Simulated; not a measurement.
# Where Zn_Ca puts its levels in the gap of CaZnC2O6 (R-3)

Charge states of Zn_Ca in CaZnC2O6 (R-3), set against the band edges. Model: a cell of 80 host atoms with 1 Ca taken out and 1 Zn put in.

Calculated with an electronic-structure code; place-levels on PBEsol runs: charge-transition levels and formation energies with image-charge correction and potential alignment at the atomic sites.

### 1. Starting point

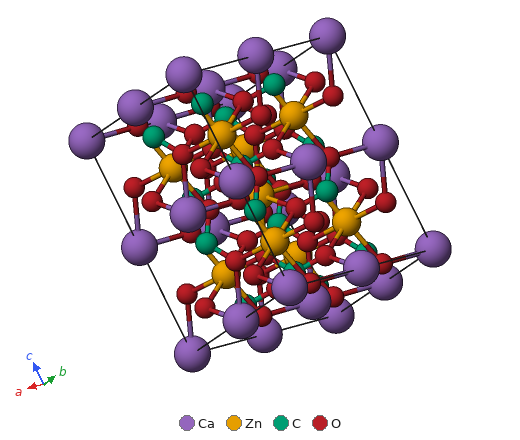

Start, viewed slightly off an axis; calcium purple, zinc orange, carbon teal, oxygen red. Bonds to atoms that aren't drawn are left out. Some periodic images of atoms are drawn too.

The cell holds 80 atoms: 7 Ca, 9 Zn, 16 C and 48 O. Cell: a = 11.991 Å, b = 11.991 Å, c = 11.991 Å, α = 47.3°, β = 47.3°, γ = 47.3°. It derives from CaZnC2O6 (space group R-3). Nearest the centre at fractional (0.500, 0.500, 0.500): Zn71 at 0.00 Å, O20 at 2.35 Å, O29 at 2.35 Å, O56 at 2.35 Å, O67 at 2.35 Å, O48 at 2.35 Å, O35 at 2.35 Å, C43 at 3.13 Å.

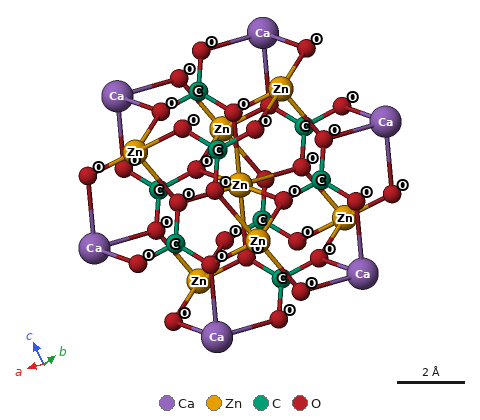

The atoms within 5 Å of the centre.

As a file:

```xyz
80
Lattice="4.8097 2.7769 10.6271 -4.8097 2.7769 10.6271 0.0000 -5.5538 10.6271" Properties=species:S:1:pos:R:3 pbc="T T T"
Ca    0.0000    0.0000    0.0000
Zn    0.0000    0.0000    7.9703
C     0.0000    0.0000   12.0786
C     0.0000    0.0000    3.8620
O     1.6693   -0.3290    6.7419
O    -0.5497    1.6101    6.7419
O    -1.1195   -1.2811    6.7419
O    -1.6693    0.3290    9.1987
O     0.5497   -1.6101    9.1987
O     1.1195    1.2811    9.1987
Ca    0.0000   -2.7769    5.3136
Zn    0.0000   -2.7769   13.2839
C     0.0000   -2.7769   17.3922
C     0.0000   -2.7769    9.1756
O     1.6693   -3.1059   12.0555
O    -0.5497   -1.1668   12.0555
O    -1.1195   -4.0580   12.0555
O    -1.6693   -2.4479   14.5123
O     0.5497   -4.3870   14.5123
O     1.1195   -1.4957   14.5123
Ca   -2.4049    1.3884    5.3136
Zn   -2.4049    1.3884   13.2839
C    -2.4049    1.3884   17.3922
C    -2.4049    1.3884    9.1756
O    -0.7356    1.0595   12.0555
O    -2.9546    2.9986   12.0555
O    -3.5244    0.1073   12.0555
O    -4.0741    1.7174   14.5123
O    -1.8551   -0.2217   14.5123
O    -1.2853    2.6696   14.5123
Ca   -2.4049   -1.3884   10.6271
Zn   -2.4049   -1.3884   18.5974
C    -2.4049   -1.3884   22.7057
C    -2.4049   -1.3884   14.4891
O    -0.7356   -1.7174   17.3690
O    -2.9546    0.2217   17.3690
O    -3.5244   -2.6696   17.3690
O    -4.0741   -1.0595   19.8258
O    -1.8551   -2.9986   19.8258
O    -1.2853   -0.1073   19.8258
Ca    2.4049    1.3884    5.3136
Zn    2.4049    1.3884   13.2839
C     2.4049    1.3884   17.3922
C     2.4049    1.3884    9.1756
O     4.0741    1.0595   12.0555
O     1.8551    2.9986   12.0555
O     1.2853    0.1073   12.0555
O     0.7356    1.7174   14.5123
O     2.9546   -0.2217   14.5123
O     3.5244    2.6696   14.5123
Ca    2.4049   -1.3884   10.6271
Zn    2.4049   -1.3884   18.5974
C     2.4049   -1.3884   22.7057
C     2.4049   -1.3884   14.4891
O     4.0741   -1.7174   17.3690
O     1.8551    0.2217   17.3690
O     1.2853   -2.6696   17.3690
O     0.7356   -1.0595   19.8258
O     2.9546   -2.9986   19.8258
O     3.5244   -0.1073   19.8258
Ca    0.0000    2.7769   10.6271
Zn    0.0000    2.7769   18.5974
C     0.0000    2.7769   22.7057
C     0.0000    2.7769   14.4891
O     1.6693    2.4479   17.3690
O    -0.5497    4.3870   17.3690
O    -1.1195    1.4957   17.3690
O    -1.6693    3.1059   19.8258
O     0.5497    1.1668   19.8258
O     1.1195    4.0580   19.8258
Zn    0.0000    0.0000   15.9407
Zn    0.0000    0.0000   23.9110
C     0.0000    0.0000   28.0193
C     0.0000    0.0000   19.8027
O     1.6693   -0.3290   22.6826
O    -0.5497    1.6101   22.6826
O    -1.1195   -1.2811   22.6826
O    -1.6693    0.3290   25.1394
O     0.5497   -1.6101   25.1394
O     1.1195    1.2811   25.1394
```

The host's dielectric constants go in as inputs: (3.38, 3.38, 2.61) for the electrons alone, (10.54, 10.54, 8.61) with the ions, computed on the host (DFPT, PBEsol).

The cell's shortest repeat is 9.6 Å.

### 2. Charge states

A transition level is the Fermi level at which two charge states cost the same, so each charge needs its own total energy, at its own relaxed structure.

Each atom starts 0.05 Å or so off its site in a random direction: a symmetric start keeps its symmetry, and would miss off-centre moves and Jahn–Teller distortions. Forces are taken at one point at (¼, ¼, ¼). The cell holds 1 electron more than the neutral one, with a uniform background that keeps it neutral on the whole. The electron count is odd, so at least one spin is unpaired; this run locks the moment at 1 μB.

The sampling was tested on the host first: at the k-points planned (1x1x1 shifted 0.25 0.25 0.25) its energy lies 0.005 eV an atom from the dense-mesh value, under the bound of 0.02 eV set for this test; that bounds the host's error, not the defect's.

One of the inputs; charge, spin and start change from state to state.

The input, qm1_M1.relax/input.yaml:

```yaml
crystal:
  lattice:
    - [2.40485163, 1.38844172, 5.31355129]
    - [-2.40485163, 1.38844172, 5.31355129]
    - [0.0, -2.77688349, 5.31355127]
  atoms:
    - { symbol: Ca, position: [0.0, 0.0, 0.0] }
    - { symbol: Zn, position: [0.5, 0.5, 0.5] }
    - { symbol: C, position: [0.75772416, 0.75772416, 0.75772416] }
    - { symbol: C, position: [0.24227584, 0.24227584, 0.24227584] }
    - { symbol: O, position: [0.73051136, 0.03638481, 0.50192049] }
    - { symbol: O, position: [0.50192049, 0.73051136, 0.03638481] }
    - { symbol: O, position: [0.03638481, 0.50192049, 0.73051136] }
    - { symbol: O, position: [0.26948864, 0.96361519, 0.49807951] }
    - { symbol: O, position: [0.49807951, 0.26948864, 0.96361519] }
    - { symbol: O, position: [0.96361519, 0.49807951, 0.26948864] }
  supercell: [2, 2, 2]
  defects: [{ substitution: { at: 70, symbol: Zn } }]
total_charge: -1
basis:
  ecutwfc: 420
  xc_grid: 2
hamiltonian:
  xc: pbesol
kpoints:
  mp_grid: { grid: [1, 1, 1], shift: [0.25, 0.25, 0.25] }
magnetization:
  spin_polarized: true
  initial_magnetization: 1
  spin_locking: { lock_magnetization: hard }
scf:
  occupations: { method: fixed }
  max_iter: 100
output:
  forces: true
  charged_corrections: { epsilon: [3.38, 3.38, 2.61], static_epsilon: [10.54, 10.54, 8.61] }
relax:
  f_tol: 0.02
  max_steps: 80
  random_displacement: { amplitude: 0.05, seed: 29 }
checkpoint:
  write: "../qm1_M1.relax.run"
  compress: false
  write_wavefunctions: true
  write_every: 100000
```

Run with:

```console
$ dft run input.yaml --threads 4 --pin off --max-ram 7536MiB --backend cpu --events-out ev --progress --plain --runs-dir out
```

Defect states can disperse in a cell of this size, so the energy is taken again at a 2×2×2 shifted mesh, on the relaxed structure.

The run of this state that the levels use, under PBEsol:

The input, qm1_M1.point/input.yaml:

```yaml
crystal:
  checkpoint: "../qm1_M1.relax.run"
  host: checkpoint
total_charge: -1
basis:
  ecutwfc: 420
  xc_grid: 2
hamiltonian:
  xc: pbesol
kpoints:
  mp_grid: { grid: [2, 2, 2], shift: [0.5, 0.5, 0.5] }
magnetization:
  spin_polarized: true
  initial_magnetization: 1
  spin_locking: { lock_magnetization: hard }
scf:
  occupations: { method: fermi_dirac, width: 0.01 }
  max_iter: 100
output:
  forces: true
  eigenvalues: true
  charged_corrections:
    epsilon: [3.38, 3.38, 2.61]
    static_epsilon: [10.54, 10.54, 8.61]
    defect_position: [0.5, 0.5, 0.5]
  eigenstates: { localisation: true }
  populations: true
  efg: {}
  band_densities: [{ bands: [v1, v1] }, { bands: [c1, c1] }]
  write_density: true
  write_potential: true
  volumetric_format: npy
checkpoint:
  read: "../qm1_M1.relax.run"
  write: "../qm1_M1.point.run"
  compress: false
  write_wavefunctions: false
  write_every: 100000
```

Relaxations under PBEsol at one point at (¼, ¼, ¼); times on 4 threads of Arm Neoverse V2, shared host:

```csv
charge,moment (μB),occupations,outcome,steps,largest displacement against the far atoms (Å),time
−1,1,fixed,converged,8,0.07,3.6 min
0,0,fixed,converged,6,0.18,74 s
+1,1,fixed,not converged,2,-,4.3 min
+1,1,fermi-dirac,converged,5,0.18,3.5 min
```

Single points under PBEsol at a 2×2×2 shifted mesh; times on 4 threads of Arm Neoverse V2, shared host:

```csv
charge,moment (μB),occupations,outcome,time
−1,1,fermi-dirac,converged,4.4 min
0,0,fermi-dirac,converged,96 s
+1,1,fermi-dirac,converged,3.8 min
```

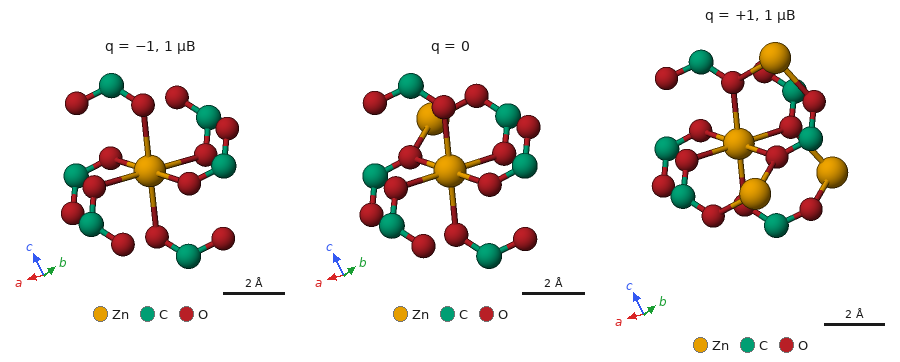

The structures near the centre after relaxation with PBEsol, by charge.

Distances (Å) from Zn71 to the nearest atoms after relaxation with PBEsol:

```csv
charge,moment (μB),1.,2.,3.,4.,5.,6.
−1,1,O 2.36,O 2.36,O 2.36,O 2.36,O 2.37,O 2.37
0,0,O 2.19,O 2.19,O 2.19,O 2.19,O 2.19,O 2.19
+1,1,O 2.19,O 2.19,O 2.19,O 2.19,O 2.19,O 2.19
```

### 3. place-levels, PBEsol

A charged cell interacts with its images and the background, and its potential has another zero than the host's. place-levels removes the first by a point-charge model, screened by the static dielectric constant since the ions have relaxed around the charge, and the second by comparing potentials at atoms far from the defect.

The host is a run of the defect-free crystal in the same cutoffs, grids and k-points, so that basis and sampling errors cancel in part in the differences. Its band edges come from a run of the primitive cell that searches the zone for them. Chemical potentials are energies per atom of Ca (fcc) and Zn (hcp), run with the same functional and cutoff.

The input, levels.point.yaml:

```yaml
host:
  run: host.point.run
  levels_from: { run: edges.point.run }
states: [qm1_M1.point.run, q0.point.run, qp1_M1.point.run]
geometry_from:
  qm1_M1.point.run: qm1_M1.relax.run
  q0.point.run: q0.relax.run
  qp1_M1.point.run: qp1_M1.relax_smeared.run
  host.point.run: host.relax.run
chemical_potentials:
  Ca:
    energy: -1793.730512
    dataset: <sha256 of the dataset>
  Zn:
    energy: -3280.903852
    dataset: "<sha256 of the dataset>"
epsilon: [3.38, 3.38, 2.61]
static_epsilon: [10.54, 10.54, 8.61]
vertical:
  - { from: qm1_M1.point.run, to: qm1_M1.point_neutral.run }
  - { from: qp1_M1.point.run, to: qp1_M1.point_neutral.run }
```

Run with:

```console
$ dft place-levels levels.point.yaml -- --threads 4 --pin off --max-ram 7536MiB
```

Numbers of over 12 decimals in the logs are rounded to 6 here.

What it wrote:

```text
[... repeated set-up lines and file paths are left out, and long positions are rounded to six places ...]
(+1/0) 0.000 eV above the valence edge (-0.247 eV without the band-filling correction), 4.049 eV under the conduction edge
(0/-1) 4.296 eV above the valence edge, in the conduction band
formation energy of charge +1: +4.701 eV with the Fermi level at the valence edge
formation energy of charge 0: +4.701 eV with the Fermi level at the valence edge
formation energy of charge -1: +8.997 eV with the Fermi level at the valence edge
vertical -1 to 0: no energy, since no alignment is typed
  the change from vertical[0].from (qm1_M1.point.run) to vertical[0].to (qm1_M1.point_neutral.run): by its potential at epsilon [3.38, 3.38, 2.61] it stands at 0.500 0.500 0.500, with an rms radius of about 2.1 Å (1.2 1.2 1.2 Å across the planes of the cell's [...]
vertical +1 to 0: no energy, since no alignment is typed
  the change from vertical[1].from (qp1_M1.point.run) to vertical[1].to (qp1_M1.point_neutral.run): by its potential at epsilon [3.38, 3.38, 2.61] it is spread over the cell along a vector, with an rms radius of about 6.7 Å (3.9 3.9 3.9 Å across the planes of [...]
  edges by pbesol of host.levels_from (edges.point.run), its mesh sampled to repeats of 33.67 Å (the valence edge +0.018 eV and the conduction edge -0.038 eV from those of the host's own run), gap 4.049 eV; the host is sampled to repeats of 19.24 Å
  the defect's cells are sampled to repeats of 19.24 Å, like sampling
  charge +1: -72983.0052 eV with its correction of +0.106 eV, at epsilon [10.54, 10.54, 8.61], aligned at sites: -0.1086 eV, mean over 35 atomic sites at or beyond 4.81 Å from the defect at [0.5000, 0.5000, 0.5000], with +0.116954 for the charge's moments and [...]
  states[2] (qp1_M1.point.run): levels filled in part (TS 0.007 eV): its energy is of no whole electron's
  charge 0: +0.000 eV for its dipole among its images, +0.000 omitted
  charge -1: -72967.7553 eV with its correction of +0.288 eV, at epsilon [10.54, 10.54, 8.61], aligned at sites: -0.0729 eV, mean over 35 atomic sites at or beyond 4.81 Å from the defect at [0.5000, 0.5000, 0.5000], with +0.000000 for the charge's moments and [...]
  of states[2] (qp1_M1.point.run): it parts from the run at its places by a charge that spreads by about 3.9 Å along one vector (1.4 Å or more is wide), by its potential at epsilon [3.38, 3.38, 2.61], taken for that of held ions (one typed too small widens [...]
  of states[1] (q0.point.run): its displacements don't fall off away from the defect: farther atoms stand 0.022 Å off the host's places. [...]
  of states[0] (qm1_M1.point.run): its displacements don't fall off away from the defect: farther atoms stand 0.014 Å off the host's places. [...]
  of vertical[0].from (qm1_M1.point.run): its displacements don't fall off away from the defect: farther atoms stand 0.014 Å off the host's places. [...]
  of vertical[0].to (qm1_M1.point_neutral.run): its displacements don't fall off away from the defect: farther atoms stand 0.014 Å off the host's places. [...]
  vertical[1].from (qp1_M1.point.run): levels filled in part (TS 0.007 eV): its energy is of no whole electron's
  of vertical[1].from (qp1_M1.point.run): its displacements don't fall off away from the defect: farther atoms stand 0.026 Å off the host's places. [...]
  of vertical[1].to (qp1_M1.point_neutral.run): its displacements don't fall off away from the defect: farther atoms stand 0.026 Å off the host's places. [...]
```

Elapsed: 0.39 s, on 4 threads of Arm Neoverse V2, shared host.

Levels between the charges placed, in eV above the valence top:

```csv
,gap (eV),(+1/0),(0/−1)
PBEsol,4.05,0.00,4.30
```

Corrections by state:

```csv
charge,moment (μB),image terms and alignment (eV),band filling (eV),ε used,"over the lowest of its charge, as the program ranks them, band filling apart (eV)"
+1,1.0,0.106,-0.247,"principal values (8.61, 10.54, 10.54)",0.000
0,0.0,0.000,-,-,0.000
−1,1.0,0.288,-,"principal values (8.61, 10.54, 10.54)",0.000
```

The charged structures listed were also run neutral, and place-levels reads from each pair, by the potential or the spins, how wide the charge is by which they differ; that can be the carrier of either run.

```csv
charge,rms radius (Å),spread where it is widest against the cell (Å),wide from (Å),reading
+1,6.7,3.89,1.40,wide
−1,2.1,1.24,1.40,narrow
```

The neutral runs of these pairs need not share the spin of the lowest neutral state, and very wide values only mean spread over the cell.

From the program's caveats on the states, each cut to its opening words:

- charge +1 (1 μB): it parts from the run at its places by a charge that spreads by about 3.9 Å along one vector (1.4 Å or more is wide), by its potential at epsilon [3.38, 3.38, [...]
- charge +1 (1 μB): a band-filling correction moves a carrier to the host's band edge, which changes its energy by -0.247 eV
- charge +1 (1 μB): the far atoms show a dipole or second moment of the defect's charge, for which the correction takes or leaves out 0.117 eV: further moments aren't read, and [...]
- charge +1 (1 μB): its displacements don't fall off away from the defect: farther atoms stand 0.026 Å off the host's places
- charge 0: its displacements don't fall off away from the defect: farther atoms stand 0.022 Å off the host's places
- charge −1 (1 μB): its displacements don't fall off away from the defect: farther atoms stand 0.014 Å off the host's places

Formation energies (eV), elemental references (Δμ(Ca) = 0.00 eV, Δμ(Zn) = 0.00 eV):

```csv
charge,Fermi level at the valence top,at the conduction bottom
+1,4.70,8.75
0,4.70,4.70
−1,9.00,4.95
```

Charge transition levels, in eV, zero at the valence-band top of the host:

```csv
,conduction bottom,valence top
Zn_Ca,4.05,0.00
```

```csv
,level,energy (eV)
Zn_Ca,(+1/0),0.00
Zn_Ca,(0/−1),4.30
```

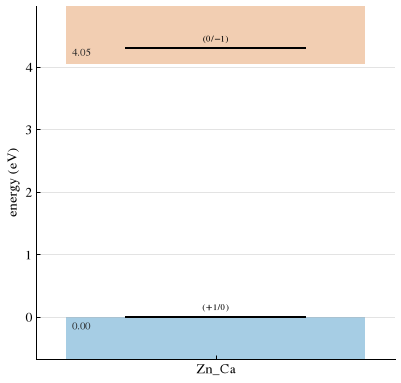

Charge transition levels. Shaded: valence and conduction bands.

### 4. What a wrong or other choice does

The levels are placed again with one choice changed, to see how much they rest on it.

levels.try0.yaml is levels.point.yaml with these lines changed:

```diff
-epsilon: [3.38, 3.38, 2.61]
-static_epsilon: [10.54, 10.54, 8.61]
+epsilon: 4.12
+static_epsilon: 13.1
```

Run with:

```console
$ dft place-levels levels.try0.yaml -- --threads 4 --pin off --max-ram 7536MiB
```

What it wrote:

```text
[...]
(0/-1) 4.271 eV above the valence edge, in the conduction band
formation energy of charge +1: +4.701 eV with the Fermi level at the valence edge
formation energy of charge 0: +4.701 eV with the Fermi level at the valence edge
formation energy of charge -1: +8.971 eV with the Fermi level at the valence edge
vertical -1 to 0: no energy, since no alignment is typed
vertical +1 to 0: no energy, since no alignment is typed
[...]
[... the lines on each state left out ...]
```

Elapsed: 0.4 s, on 4 threads of Arm Neoverse V2, shared host.

The change: single dielectric constants in place of the tensors, a third over their means.

Levels in eV above the valence top; the changed ones are not the defect's:

```csv
,gap (eV),(+1/0),(0/−1)
changed,4.05,0.00,4.27
as set up,4.05,0.00,4.30
```

The largest shift is 0.03 eV, band-filling terms included.

### 5. What came out

```
gap of the host                                                             : 4.05 eV (PBEsol)
level (plus 1/0)                                                            : 0.00 eV above the valence top (-0.25 eV above the valence top without the band-filling term)
level (0/minus 1)                                                           : 4.30 eV above the valence top, past the conduction bottom
lowest of the charges placed, just above the valence top (0.02 eV)          : 0
lowest of the charges placed, just below the conduction bottom (0.02 eV)    : 0
lowest formation energy at mid-gap of the charges run, elemental references : 4.70 eV
```

**Reading.** Of the charges placed (−1, 0 and +1), 0 is the lowest from 0.02 eV above the valence top to 0.02 eV below the conduction bottom, a gap of 4.05 eV. States placed: +1 at 1 μB; 0 at 0 μB; −1 at 1 μB. Other spin states or structures, where not listed, weren't placed. The program finds carriers beyond a band edge of the host and adds a band-filling term at charge +1 (-0.25 eV); steps to such a charge show no bound level, and a defect level inside a band would be read the same way. What this leaves open: PBEsol makes the gap too small and tends to spread out bound carriers; where a gas molecule sets a chemical potential or the host's formation energy, its binding is uncorrected; force components of up to 0.13 eV/Å remain in a run at the final settings.

[Logs are printed without paths, hosts, clocks, repeated set-up lines and the standing remarks that a program may print on its own settings, such as how far it seeks lower states.]

[Hosts, paths, dates, database ids (printed as entryN), source tags and the programs' standing remarks are cut or masked in the printed files.]

[Where a table of states has a column of steps, it counts the stored structures, which are thinned; the runs took as many ionic steps or more.]

[A defect's name tells the site on which it was built; relaxed atoms can leave that site.]

[For some hosts the program warned that the k-mesh of the response run may be too coarse for force constants and the static dielectric constant; such warnings are not shown here.]
